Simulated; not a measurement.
## Cost against accuracy in the optics of CaF2 (Fluorite)

Settings are changed, step by step, from a base run on CaF2 (Fluorite).

Calculated with an electronic-structure code; DFT, PBE, plane-wave PAW, default files, scalar-relativistic, independent-particle optical response without local fields.

### Step 1. Starting point

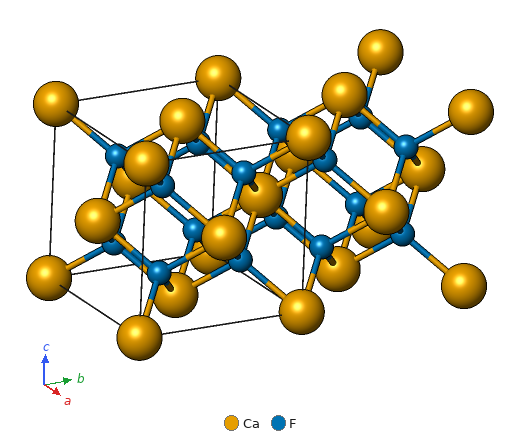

The starting structure, seen slightly off an axis (calcium orange, fluorine blue). 1×2×1 cells are drawn. This picture shows the conventional cell, with its axes. Some periodic images of atoms are drawn too.

### Step 2. Spectrum

The spectrum is a sum over vertical transitions between filled and empty bands at the fixed density, so many empty bands are needed.

File input.yaml:

```yaml
crystal:
  lattice:
    - [0.0, 2.731, 2.731]
    - [2.731, 0.0, 2.731]
    - [2.731, 2.731, 0.0]
  atoms:
    - { symbol: Ca, position: [0.0, 0.0, 0.0] }
    - { symbol: F, position: [0.75, 0.75, 0.75] }
    - { symbol: F, position: [0.25, 0.25, 0.25] }
kpoints:
  mp_grid: { grid: [8, 8, 8] }
scf:
  occupations: { method: fixed }
hamiltonian:
  xc: pbe
  pseudopotentials: { kind: paw }
output:
  optics:
    e_range: [0, 14]
    de: 0.05
    sigma: 0.1
    nscf_kmesh: { grid: [8, 8, 8] }
    bands: { spectra_wanted_up_to: 14 }
```

Launch:

```bash
$ dft run input.yaml --threads 4 --pin off --max-ram 8192MiB --backend cpu --events-out ev --progress --plain --runs-dir out
```

Numbers of over 12 decimals in the logs are rounded to 6 here.

The log of the run:

```text
[...]
Crystal: 3 atoms, lattice volume = 40.738 Å³
Basis set: ecut = 420 eV, 821 PW (Γ)
Bands: 16, of which v1, the nominal top of the filled ones, is band 12 counted from 1 (11 counted from 0)
[...]
Space group: Fm-3m (ITA 225), of the structure as read, at distance tolerance 3.4e-5 Å
k-points: 29 of 512
[...]
preconditioner: auto → none  [insulator: Δε(μ)=7.307 eV  Ē_g=18.425 eV  n_scr=14 (ndim 8)  ℏωp=27.3 eV  f_vac=0.118  ε∞_Penn≈3.2]
[...]
SCF 1 converged in 10 iterations: F = -3439.803766 eV  dr2 = 1.40e-14
[...]
SCF converged after 10 iterations
Free energy (F): -3439.803766 eV
[...]
Fermi energy:    3.326297 eV
[...]
(head of the table of spectra)
# eps_inf(xx yy zz) = 2.370591 2.370591 2.370591
# eps_inf_bands = all
# eps_inf_summed_bands(xx yy zz) = 2.222671 2.222671 2.222671
# eps_inf_completed(xx yy zz) = 2.370591 2.370591 2.370591
# k_sum = mesh_cells
# eps2_relative_error = 0.0012
# eps_inf_relative_error = 0.0039
# f_sum_n_eff(xx yy zz) = 10.673851 10.673851 10.673851 of n_electrons = 24.000000
# f_sum_n_eff_momentum_only(xx yy zz) = 9.626315 9.626315 9.626315
# n_bands = 25
# n_bands_set_by = photon_energy
# valid_up_to_ev = 21.948288
# evaluated_top_ev = 62.900000
# all_electron_strengths = true
# band_completion = completed
# lanczos_steps = 11
# wanted_up_to_ev = 14.000000
# change_inside_cells = 0.0017 (estimated)
```

Elapsed: 4.4 s, on 4 threads of Arm Neoverse V1, shared host; peak memory 0.56 GiB.

Read-outs, printed or worked out from the files:

| Property | Result |
| --- | --- |
| electronic dielectric constant ε∞, mean over x, y and z (by symmetry where fewer were run) | 2.371 |
| absorption onset, first axis (α over 10⁴ cm⁻¹, or the direct gap if that lies higher) | 7.556 eV |
| main peak of Im epsilon, first axis | 10.76 eV |
| least direct gap on the mesh | 7.556 eV |
| bands summed | 25 |
| spectra valid up to | 21.95 eV |
| program's estimate of the k-sum error in Im epsilon | 0.12 % |
| electrons in the f-sum | 10.67 |

Table of Im ε, any direction by photon energy; read off at these points:

| photon energy (eV) | Im ε, any direction |
| --- | --- |
| 7.0 | 0 |
| 8.0 | 0.369 |
| 9.0 | 0.651 |
| 10.0 | 4.50 |
| 10.2 | 5.40 |
| 10.8 | 5.47 |
| 11.0 | 3.28 |
| 12.0 | 2.05 |
| 12.2 | 2.57 |
| 13.0 | 0.671 |
| 14.0 | 0.225 |

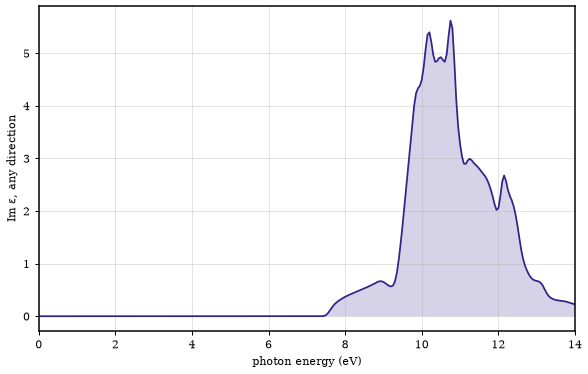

Im ε, any direction, plotted against photon energy.

The Im ε, any direction has its highest peak at 10.8 eV. 

### Step 3. Scissors of 0.4 eV

A scissors shift moves all empty bands up rigidly, as a cheap stand-in for the quasiparticle correction.

input.yaml, as its differences from that of step 2:

```diff
@@ -21,2 +21,3 @@
     sigma: 0.1
+    scissors: 0.4
     nscf_kmesh: { grid: [8, 8, 8] }
```

The log of the run:

```text
[...]
Crystal: 3 atoms, lattice volume = 40.738 Å³
Basis set: ecut = 420 eV, 821 PW (Γ)
Bands: 16, of which v1, the nominal top of the filled ones, is band 12 counted from 1 (11 counted from 0)
[...]
k-points: 29 of 512
[...]
SCF 1 converged in 10 iterations: F = -3439.803766 eV  dr2 = 1.40e-14
[...]
SCF converged after 10 iterations
Free energy (F): -3439.803766 eV
[...]
Fermi energy:    3.326297 eV
[...]
(head of the table of spectra)
# eps_inf(xx yy zz) = 2.333654 2.333654 2.333654
# eps_inf_bands = all
# eps_inf_summed_bands(xx yy zz) = 2.187259 2.187259 2.187259
# eps_inf_completed(xx yy zz) = 2.333654 2.333654 2.333654
# k_sum = mesh_cells
# eps2_relative_error = 0.0012
# eps_inf_relative_error = 0.0039
# f_sum_n_eff(xx yy zz) = 10.673851 10.673851 10.673851 of n_electrons = 24.000000
# f_sum_n_eff_momentum_only(xx yy zz) = 9.626315 9.626315 9.626315
# n_bands = 25
# n_bands_set_by = photon_energy
# valid_up_to_ev = 22.348288
# evaluated_top_ev = 63.300000
# all_electron_strengths = true
# band_completion = completed
# lanczos_steps = 11
# wanted_up_to_ev = 14.000000
# change_inside_cells = 0.0017 (estimated)
```

The job ended after 4.4 s (4 threads; peak memory 0.56 GiB; 16 s of CPU time).

Numbers from this step:

| Property | Result |
| --- | --- |
| electronic dielectric constant ε∞, mean over x, y and z (by symmetry where fewer were run) | 2.334 |
| absorption onset, first axis (α over 10⁴ cm⁻¹, or the direct gap if that lies higher) | 7.956 eV |
| main peak of Im epsilon, first axis | 11.16 eV |
| least direct gap on the mesh | 7.956 eV |
| spectra valid up to | 22.35 eV |

The runs together. Table of Im ε by photon energy; read off at these points:

```csv
photon energy (eV),base run,scissors of 0.4 eV
7.00,0,0
7.50,0.0228,0
8.00,0.369,0.110
8.50,0.527,0.405
9.00,0.651,0.562
9.50,1.75,0.599
10.00,4.50,2.50
10.20,5.40,4.00
10.50,4.92,5.08
10.75,5.62,4.84
11.00,3.28,4.84
11.15,2.90,5.62
11.50,2.80,2.90
12.00,2.05,2.71
12.15,2.68,2.52
12.50,1.71,2.56
13.00,0.671,1.25
13.50,0.309,0.638
14.00,0.225,0.296
```

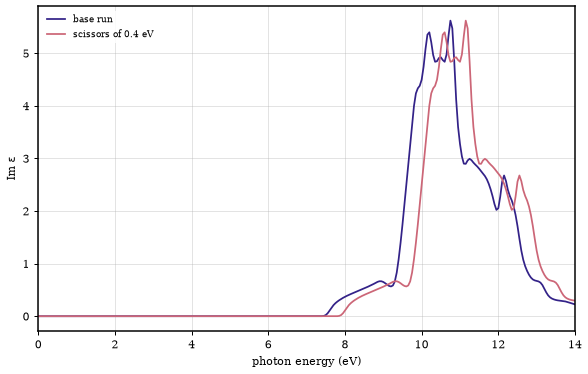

Im ε against photon energy.

ε∞ goes from 2.37 to 2.33, the least direct gap goes from 7.56 to 7.96 eV, the onset goes from 7.56 to 7.96 eV and the main peak goes from 10.8 to 11.2 eV, at about the same cost.

### Step 4. Scissors of 0.8 eV

The gap is opened by hand; the transitions move up and the static response falls.

input.yaml, as its differences from that of step 3:

```diff
@@ -21,3 +21,3 @@
     sigma: 0.1
-    scissors: 0.4
+    scissors: 0.8
     nscf_kmesh: { grid: [8, 8, 8] }
```

The log of the run:

```text
[...]
Crystal: 3 atoms, lattice volume = 40.738 Å³
Basis set: ecut = 420 eV, 821 PW (Γ)
Bands: 16, of which v1, the nominal top of the filled ones, is band 12 counted from 1 (11 counted from 0)
[...]
k-points: 29 of 512
[...]
SCF 1 converged in 10 iterations: F = -3439.803766 eV  dr2 = 1.40e-14
[...]
SCF converged after 10 iterations
Free energy (F): -3439.803766 eV
[...]
Fermi energy:    3.326297 eV
[...]
(head of the table of spectra)
# eps_inf(xx yy zz) = 2.299100 2.299100 2.299100
# eps_inf_bands = all
# eps_inf_summed_bands(xx yy zz) = 2.132817 2.132817 2.132817
# eps_inf_completed(xx yy zz) = 2.299100 2.299100 2.299100
# k_sum = mesh_cells
# eps2_relative_error = 0.0012
# eps_inf_relative_error = 0.0042
# f_sum_n_eff(xx yy zz) = 10.236415 10.236415 10.236415 of n_electrons = 24.000000
# f_sum_n_eff_momentum_only(xx yy zz) = 9.302979 9.302979 9.302979
# n_bands = 24
# n_bands_set_by = photon_energy
# valid_up_to_ev = 22.586575
# evaluated_top_ev = 62.250000
# all_electron_strengths = true
# band_completion = completed
# lanczos_steps = 12
# wanted_up_to_ev = 14.000000
# change_inside_cells = 0.0027 (estimated)
```

Elapsed: 4.4 s, on 4 threads; peak memory 0.55 GiB; 15 s of CPU time.

This step gave:

- electronic dielectric constant ε∞, mean over x, y and z (by symmetry where fewer were run): 2.299
- absorption onset, first axis (α over 10⁴ cm⁻¹, or the direct gap if that lies higher): 8.356 eV
- main peak of Im epsilon, first axis: 11.56 eV
- least direct gap on the mesh: 8.356 eV
- bands summed: 24
- spectra valid up to: 22.59 eV
- electrons in the f-sum: 10.24

The runs together. Im ε against photon energy; read off at these points:

```csv
photon energy (eV),base run,scissors of 0.8 eV
7.00,0,0
7.50,0.0228,0
8.00,0.369,0
8.50,0.527,0.210
9.00,0.651,0.436
9.50,1.75,0.596
10.00,4.50,0.566
10.20,5.40,1.09
10.50,4.92,3.24
10.75,5.62,4.38
11.00,3.28,5.40
11.50,2.80,5.33
12.00,2.05,2.96
12.15,2.68,2.92
12.50,1.71,2.60
13.00,0.671,2.57
13.50,0.309,0.951
14.00,0.225,0.524
```

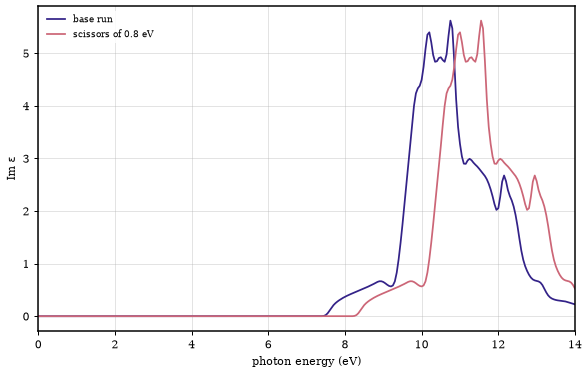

Im ε, plotted against photon energy.

ε∞ goes from 2.37 to 2.30, the least direct gap goes from 7.56 to 8.36 eV, the onset goes from 7.56 to 8.36 eV and the main peak goes from 10.8 to 11.6 eV, at about the same cost.

### Step 5. Scissors of 1.2 eV

input.yaml, as its differences from that of step 4:

```diff
@@ -21,3 +21,3 @@
     sigma: 0.1
-    scissors: 0.8
+    scissors: 1.2
     nscf_kmesh: { grid: [8, 8, 8] }
```

The log of the run:

```text
[...]
Crystal: 3 atoms, lattice volume = 40.738 Å³
Basis set: ecut = 420 eV, 821 PW (Γ)
Bands: 16, of which v1, the nominal top of the filled ones, is band 12 counted from 1 (11 counted from 0)
[...]
k-points: 29 of 512
[...]
SCF 1 converged in 10 iterations: F = -3439.803766 eV  dr2 = 1.40e-14
[...]
SCF converged after 10 iterations
Free energy (F): -3439.803766 eV
[...]
Fermi energy:    3.326297 eV
[...]
(head of the table of spectra)
# eps_inf(xx yy zz) = 2.266443 2.266443 2.266443
# eps_inf_bands = all
# eps_inf_summed_bands(xx yy zz) = 2.101946 2.101946 2.101946
# eps_inf_completed(xx yy zz) = 2.266443 2.266443 2.266443
# k_sum = mesh_cells
# eps2_relative_error = 0.0012
# eps_inf_relative_error = 0.0044
# f_sum_n_eff(xx yy zz) = 10.236415 10.236415 10.236415 of n_electrons = 24.000000
# f_sum_n_eff_momentum_only(xx yy zz) = 9.302979 9.302979 9.302979
# n_bands = 24
# n_bands_set_by = photon_energy
# valid_up_to_ev = 22.986575
# evaluated_top_ev = 62.650000
# all_electron_strengths = true
# band_completion = completed
# lanczos_steps = 10
# wanted_up_to_ev = 14.000000
# change_inside_cells = 0.0017 (estimated)
```

Elapsed: 4.3 s, on 4 threads; peak memory 0.55 GiB; 15 s of CPU time.

Read-outs, printed or worked out from the files:

| Property | Result |
| --- | --- |
| electronic dielectric constant ε∞, mean over x, y and z (by symmetry where fewer were run) | 2.266 |
| absorption onset, first axis (α over 10⁴ cm⁻¹, or the direct gap if that lies higher) | 8.756 eV |
| main peak of Im epsilon, first axis | 11.96 eV |
| least direct gap on the mesh | 8.756 eV |
| spectra valid up to | 22.99 eV |

The runs together. Table of Im ε by photon energy; read off at these points:

```
photon energy (eV)  base run  scissors of 1.2 eV
              7.00         0                   0
              7.50    0.0228                   0
              8.00     0.369                   0
              8.50     0.527              1.0e-5
              9.00     0.651               0.278
              9.50      1.75               0.466
             10.00      4.50               0.634
             10.20      5.40               0.651
             10.50      4.92               0.662
             10.75      5.62                2.12
             11.00      3.28                4.00
             11.50      2.80                4.97
             12.00      2.05                5.47
             12.15      2.68                3.60
             12.50      1.71                2.97
             13.00     0.671                2.41
             13.50     0.309                2.29
             14.00     0.225               0.789
```

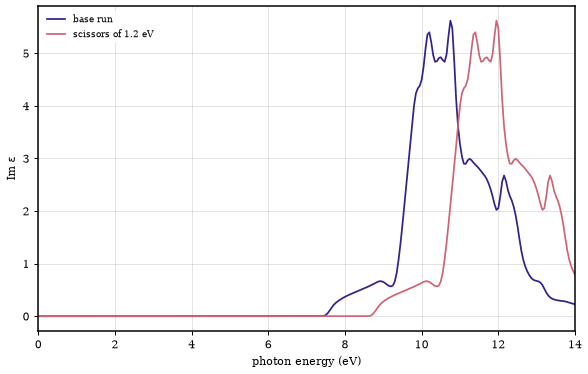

Im ε, plotted against photon energy.

ε∞ goes from 2.37 to 2.27, the least direct gap goes from 7.56 to 8.76 eV, the onset goes from 7.56 to 8.76 eV and the main peak goes from 10.8 to 12.0 eV, at about the same cost.

### Step 6. Scissors of 1.6 eV

input.yaml, as its differences from that of step 5:

```diff
@@ -21,3 +21,3 @@
     sigma: 0.1
-    scissors: 1.2
+    scissors: 1.6
     nscf_kmesh: { grid: [8, 8, 8] }
```

The log of the run:

```text
[...]
Crystal: 3 atoms, lattice volume = 40.738 Å³
Basis set: ecut = 420 eV, 821 PW (Γ)
Bands: 16, of which v1, the nominal top of the filled ones, is band 12 counted from 1 (11 counted from 0)
[...]
k-points: 29 of 512
[...]
SCF 1 converged in 10 iterations: F = -3439.803766 eV  dr2 = 1.40e-14
[...]
SCF converged after 10 iterations
Free energy (F): -3439.803766 eV
[...]
Fermi energy:    3.326297 eV
[...]
(head of the table of spectra)
# eps_inf(xx yy zz) = 2.235239 2.235239 2.235239
# eps_inf_bands = all
# eps_inf_summed_bands(xx yy zz) = 2.043272 2.043272 2.043272
# eps_inf_completed(xx yy zz) = 2.235239 2.235239 2.235239
# k_sum = mesh_cells
# eps2_relative_error = 0.0013
# eps_inf_relative_error = 0.0056
# f_sum_n_eff(xx yy zz) = 9.693800 9.693800 9.693800 of n_electrons = 24.000000
# f_sum_n_eff_momentum_only(xx yy zz) = 8.848993 8.848993 8.848993
# n_bands = 23
# n_bands_set_by = photon_energy
# valid_up_to_ev = 22.471029
# evaluated_top_ev = 61.800000
# all_electron_strengths = true
# band_completion = completed
# lanczos_steps = 9
# wanted_up_to_ev = 14.000000
# change_inside_cells = 0.0011 (estimated)
```

The job ended after 4.1 s (4 threads; peak memory 0.55 GiB).

Read-outs, printed or worked out from the files:

* electronic dielectric constant ε∞, mean over x, y and z (by symmetry where fewer were run): 2.235
* absorption onset, first axis (α over 10⁴ cm⁻¹, or the direct gap if that lies higher): 9.156 eV
* main peak of Im epsilon, first axis: 12.36 eV
* least direct gap on the mesh: 9.156 eV
* bands summed: 23
* spectra valid up to: 22.47 eV
* program's estimate of the k-sum error in Im epsilon: 0.13 %
* electrons in the f-sum: 9.694

The Im ε has structure finer than the step of the table below, so its rows give means over 1 eV, whole bins alone (the curve runs from 0 to 14 eV). Peaks (eV: height): base run 10.8: 5.62; scissors of 1.6 eV 12.3: 5.62.

The runs together. The Im ε by photon energy; means over each step:

```
photon energy (eV)  base run  scissors of 1.6 eV
                 6         0                   0
                 7    9.4e-4                   0
                 8     0.337                   0
                 9     0.711              0.0783
                10      4.22               0.499
                11      3.86                1.75
                12      2.37                4.97
                13     0.723                2.86
```

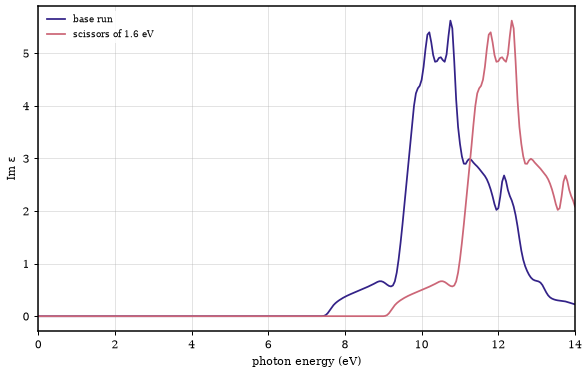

Im ε against photon energy.

ε∞ goes from 2.37 to 2.24, the least direct gap goes from 7.56 to 9.16 eV, the onset goes from 7.56 to 9.16 eV and the main peak goes from 10.8 to 12.4 eV, at about the same cost.

### Step 7. Scissors of 2 eV

input.yaml, as its differences from that of step 6:

```diff
@@ -21,3 +21,3 @@
     sigma: 0.1
-    scissors: 1.6
+    scissors: 2.0
     nscf_kmesh: { grid: [8, 8, 8] }
```

The log of the run:

```text
[...]
Crystal: 3 atoms, lattice volume = 40.738 Å³
Basis set: ecut = 420 eV, 821 PW (Γ)
Bands: 16, of which v1, the nominal top of the filled ones, is band 12 counted from 1 (11 counted from 0)
[...]
k-points: 29 of 512
[...]
SCF 1 converged in 10 iterations: F = -3439.803766 eV  dr2 = 1.40e-14
[...]
SCF converged after 10 iterations
Free energy (F): -3439.803766 eV
[...]
Fermi energy:    3.326297 eV
[...]
(head of the table of spectra)
# eps_inf(xx yy zz) = 2.206125 2.206125 2.206125
# eps_inf_bands = all
# eps_inf_summed_bands(xx yy zz) = 2.016308 2.016308 2.016308
# eps_inf_completed(xx yy zz) = 2.206125 2.206125 2.206125
# k_sum = mesh_cells
# eps2_relative_error = 0.0013
# eps_inf_relative_error = 0.0056
# f_sum_n_eff(xx yy zz) = 9.693800 9.693800 9.693800 of n_electrons = 24.000000
# f_sum_n_eff_momentum_only(xx yy zz) = 8.848993 8.848993 8.848993
# n_bands = 23
# n_bands_set_by = photon_energy
# valid_up_to_ev = 22.871029
# evaluated_top_ev = 62.200000
# all_electron_strengths = true
# band_completion = completed
# lanczos_steps = 9
# wanted_up_to_ev = 14.000000
# change_inside_cells = 0.0011 (estimated)
```

The job ended after 4.1 s (4 threads; peak memory 0.55 GiB; 14 s of CPU time).

Numbers from this step:

- electronic dielectric constant ε∞, mean over x, y and z (by symmetry where fewer were run): 2.206
- absorption onset, first axis (α over 10⁴ cm⁻¹, or the direct gap if that lies higher): 9.556 eV
- main peak of Im epsilon, first axis: 12.76 eV
- least direct gap on the mesh: 9.556 eV
- spectra valid up to: 22.87 eV

The runs together. Im ε against photon energy; read off at these points:

```csv
photon energy (eV),base run,scissors of 2 eV
7.00,0,0
7.50,0.0228,0
8.00,0.369,0
8.50,0.527,0
9.00,0.651,0
9.50,1.75,0.0228
10.00,4.50,0.369
10.20,5.40,0.436
10.50,4.92,0.527
10.75,5.62,0.615
11.00,3.28,0.651
11.50,2.80,1.75
12.00,2.05,4.50
12.15,2.68,5.35
12.50,1.71,4.92
12.75,0.861,5.62
13.00,0.671,3.28
13.50,0.309,2.80
14.00,0.225,2.05
```

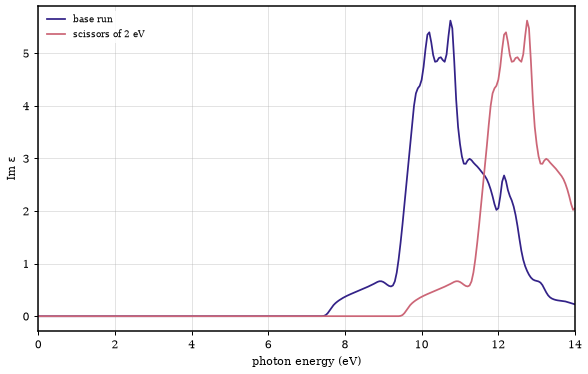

Im ε, plotted against photon energy.

ε∞ goes from 2.37 to 2.21, the least direct gap goes from 7.56 to 9.56 eV, the onset goes from 7.56 to 9.56 eV and the main peak goes from 10.8 to 12.8 eV, at about the same cost.

### Step 8. Runs side by side

Times are for 4 threads of Arm Neoverse V1, shared host. Results by setting:

```csv
no.,run,"absorption onset, first axis (α over 10⁴ cm⁻¹, or the direct gap if that lies higher) (eV)","electronic dielectric constant ε∞, mean over x, y and z (by symmetry where fewer were run)","main peak of Im epsilon, first axis (eV)",time,memory (GiB)
1,spectrum,7.556,2.371,10.76,4.4 s,0.56
2,scissors of 0.4 eV,7.956,2.334,11.16,4.4 s,0.56
3,scissors of 0.8 eV,8.356,2.299,11.56,4.4 s,0.55
4,scissors of 1.2 eV,8.756,2.266,11.96,4.3 s,0.55
5,scissors of 1.6 eV,9.156,2.235,12.36,4.1 s,0.55
6,scissors of 2 eV,9.556,2.206,12.76,4.1 s,0.55
```

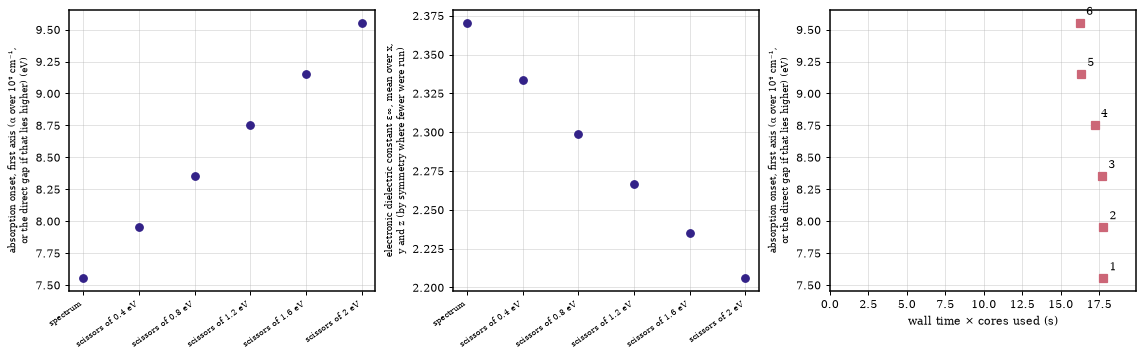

The series as plots; the last panel sets the first result against cost, with the runs numbered as in the table.

### Step 9. Outcome

| Item | Value |
| --- | --- |
| electronic dielectric constant ε∞, mean over x, y and z (by symmetry where fewer were run) (independent particles) | 2.37 |
| absorption onset, first axis (α over 10⁴ cm⁻¹, or the direct gap if that lies higher) | 7.56 eV |
| main peak of Im epsilon, first axis | 10.8 eV |

What this shows: ε∞ moves most in “scissors of 2 eV” (-7 %), “scissors of 1.6 eV” (-6 %) and “scissors of 1.2 eV” (-4 %). Absorption passes 10⁴ cm⁻¹ from the direct gap on, 7.56 eV, in the ultraviolet, so the visible is passed. Across the runs of step 8 the absorption onset, first axis (α over 10⁴ cm⁻¹, or the direct gap if that lies higher) runs from 7.56 eV (spectrum) to 9.56 eV (scissors of 2 eV). Excitons and phonon-assisted transitions are missing, and so are local fields; PBE gaps are as a rule too small, which pulls the onset down and ε∞ up. In the base run ε includes the program's bounded estimate of what the bands above those summed add.

[Logs are printed without paths, hosts, clocks, repeated set-up lines and the standing remarks that a program may print on its own settings, such as how far it seeks lower states.]

[Hosts, paths, dates, database ids (printed as entryN), source tags and the programs' standing remarks are cut or masked in the printed files.]
